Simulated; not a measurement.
## A series of single points on C

System: C (P6₃/mmc, 4 atoms in the cell).
Method: DFT PBEsol+D3(BJ), scalar-relativistic, plane waves, PAW, PAW set soft_1, no spin polarisation.

The 5 runs differ only in the geometry, by a strain of the cell at fixed fractional positions. Against run 3, the strain is εxx = −0.19 η, εyy = −0.19 η and εzz = η. The structure derives from an entry of the Crystallography Open Database.

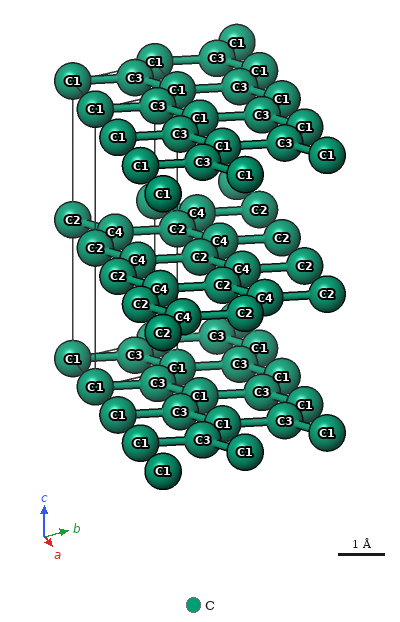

Figure 1. The structure of run 3 (ball-and-stick view of the cell of the calculation, repeated 4 × 2 × 1, seen slightly off an axis; atoms are numbered from 1 in the order of the input). An atom can appear more than once, as a periodic image.

**Input of run 3**
```yaml
crystal:
  lattice:
    - [2.4375351659, 0.0, 0.0]
    - [-1.218767583, 2.1109673763, 0.0]
    - [0.0, 0.0, 6.3697668956]
  atoms:
    - { symbol: C, position: [0.0, 0.0, 0.0025] }
    - { symbol: C, position: [0.0, 0.0, 0.5025] }
    - { symbol: C, position: [0.3333333333, 0.6666666667, 0.0025] }
    - { symbol: C, position: [0.6666666667, 0.3333333333, 0.5025] }
basis:
  ecutwfc: 520.0
kpoints:
  mp_grid: { grid: [21, 21, 8] }
hamiltonian:
  xc: pbesol
  pseudopotentials: { kind: paw, paw: { folder: soft_1 } }
  dispersion: d3bj
scf:
  occupations: { method: gaussian, width: 0.15 }
output:
  forces: true
  stress: true
  eigenvalues: true
```

Command:
```bash
dft run input.yaml --threads 2 --pin off --max-ram 4096MiB --backend cpu --events-out ev --progress --plain --runs-dir out
```

Lattice vectors (Å) and fractional positions of run 3:
```
   2.437535    0.000000    0.000000
  -1.218768    2.110967    0.000000
   0.000000    0.000000    6.369767
C   0.000000  0.000000  0.002500
C   0.000000  0.000000  0.502500
C   0.333333  0.666667  0.002500
C   0.666667  0.333333  0.502500
```

Run 2 differs from it as follows:
```diff
-    - [2.4375351659, 0.0, 0.0]
-    - [-1.218767583, 2.1109673763, 0.0]
-    - [0.0, 0.0, 6.3697668956]
+    - [2.4560906719, 0.0, 0.0]
+    - [-1.228045336, 2.1270369158, 0.0]
+    - [0.0, 0.0, 6.1161569911]
```

**Results, with one run withheld**

```csv
run,strain parameter η (%),"free energy per atom, from the lowest run given (meV)",pressure (GPa)
1,−7.8444,15.62,−3.94
2,−3.9872,?,?
3,0.0000,0.00,8.54
4,4.1295,13.34,15.44
5,12.8230,79.45,30.03
```

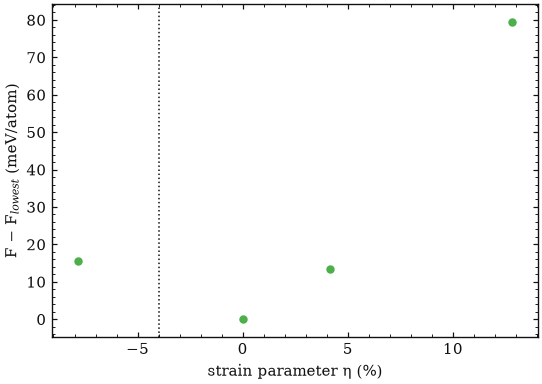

Figure 2. Free energy per atom of the runs given; the dotted line marks run 2.

Fit the runs given and predict run 2.

A quadratic polynomial in the coordinate, fitted to the 4 runs given, misses them by at most 0.95 meV per atom. With x = η − 2.2770, it reads F = 5.6471 + 2.9426 x + 0.3861 x² (meV per atom). At run 2 it gives 2.36 meV per atom, and the run itself gives 0.40. The fit has its minimum at η = −1.5337 %. The fit misses that run by 1.96 meV per atom.

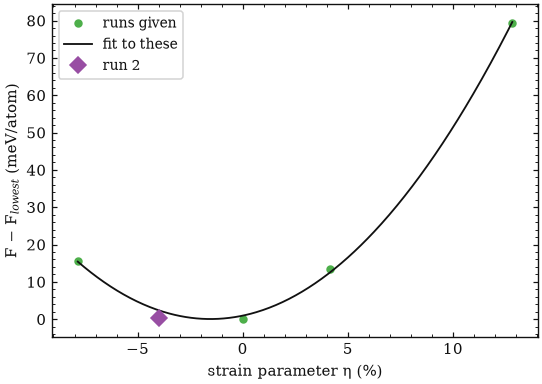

Figure 3. The fit and the withheld run.

**Output, shortened to warnings, some set-up lines, iterations and results (run 2)**
```
Warning: [file] the record states the generating functional pbe (its physics header spells it `PBE`), which answers neither for hamiltonian.xc's functional nor for the pbesol family's — results may be inconsistent (PPs are generated against a specific XC)
Basis set: ecut = 520 eV, 869 PW (Γ), exchange–correlation on 40×40×96 points (8 copies of the dense FFT grid, shifted against one another)
Symmetry: 24 space group operations
k-points: 240 of 3528
Initial density: superposition of atomic densities (chi_scale 0.1, normalization cell)
[...]
SCF iter   1: F=—  HF=-989.244555 eV  |F-HF|=—  |Δ(HF+E_count)|=         —  Δρ=1.35e-1  dr2=4.77e0  ethr=3.10e-3  ⟨swp⟩=5.3  Hψ=15639  notcnv=0
SCF iter   2: F=—  HF=-988.043649 eV  |F-HF|=—  |Δ(HF+E_count)|=    1.20e0  Δρ=7.89e-2  dr2=1.92e0  ethr=3.10e-3  ⟨swp⟩=2.7  Hψ=7544  notcnv=0
SCF iter   3: F=—  HF=-987.178149 eV  |F-HF|=—  |Δ(HF+E_count)|=   8.65e-1  Δρ=7.23e-3  dr2=6.67e-3  ethr=3.10e-3  ⟨swp⟩=3.1  Hψ=7677  notcnv=0
SCF iter   4: F=—  HF=-987.183691 eV  |F-HF|=—  |Δ(HF+E_count)|=   5.54e-3  Δρ=7.91e-4  dr2=1.57e-4  ethr=4.17e-5  ⟨swp⟩=2.3  Hψ=5789  notcnv=0
SCF iter   5: F=—  HF=-987.183777 eV  |F-HF|=—  |Δ(HF+E_count)|=   8.67e-5  Δρ=1.67e-4  dr2=7.81e-6  ethr=9.83e-7  ⟨swp⟩=2.3  Hψ=4807  notcnv=0
SCF iter   6: F=—  HF=-987.183775 eV  |F-HF|=—  |Δ(HF+E_count)|=   2.40e-6  Δρ=1.57e-5  dr2=3.45e-8  ethr=6.25e-10  ⟨swp⟩=5.6  Hψ=19407  notcnv=0
SCF iter   7: F=-987.183775 eV  HF=-987.183775 eV  |F-HF|=8.29e-10  |Δ(HF+E_count)|=   8.83e-8  Δρ=2.79e-6  dr2=1.63e-9  ethr=2.15e-10  ⟨swp⟩=2.6  Hψ=10840  notcnv=0
SCF 1 converged in 7 iterations: F = -987.183775 eV  dr2 = 1.63e-9
SCF converged after 7 iterations
Free energy (F): -987.183775 eV
Harris-Foulkes:  -987.183775 eV  (|F-HF|=8.29e-10)
Internal energy: -987.182940 eV  (E = F + TS)
E sigma→0 (E₀):  -987.183358 eV
Entropy (-TS):   -0.000835 eV (-0.209 meV/atom)
Fermi energy:    8.044131 eV
--- Per-component energies (eV) ---
  E_band       = -16.824191
  E_kinetic    = 354.782890
  E_local      = -495.545466  (includes V_loc(G=0)·N_el)
  E_nonlocal   = 94.446566
  E_hartree    = 146.195279
  E_xc         = -186.735514
  E_vxc        = -230.924571  (∫ρ·V_xc dr)
  E_paw        = -384.966661  (= ΣΔE_a)
  E_vpaw       = -31.974617  (= ΣTr[D̂ρ^β])
  E_aug_tail   = -0.000002  (compensation charges beyond the density's cutoff)
  E_ewald      = -514.962844
  E_disp       = -0.481591  (pairwise vdW)
  E_core_change = 0.084402  (= ΣΔE_core)
  E_smearing   = -0.000835  (= −TS)
  E_closure    = 0.000000  (closes the sum)
  Σ components = -987.183775   (vs F -987.183775, Δ=0.00e0)
--- Forces (eV/Å), atoms counted from 1 ---
  atom   1  C      0.00000000    -0.00000000     0.00000000
  atom   2  C      0.00000000     0.00000000     0.00000000
  atom   3  C      0.00000000     0.00000000     0.00000000
  atom   4  C     -0.00000000    -0.00000000     0.00000000
  max |Σ_I F_I| component: 7.40e-17 eV/Å
--- Stress (GPa, compression-positive) ---
        0.980646      -0.000000       0.000000
       -0.000000       0.980646       0.000000
        0.000000       0.000000       4.102520
  P = ⅓ Tr σ = 2.0213 GPa (20.213 kbar)
```

Warnings of the run: the PAW datasets were made with another functional.

Time and hardware: 5 timed runs behind this (PBEsol+D3(BJ) single point; inputs of 4 atoms) needed 2 to 2.2 s of wall time each (median 2.1 s), on 2 threads of Intel Xeon 6975P-C (Granite Rapids). The hosts were shared, so the times are rough. The program was a development build.
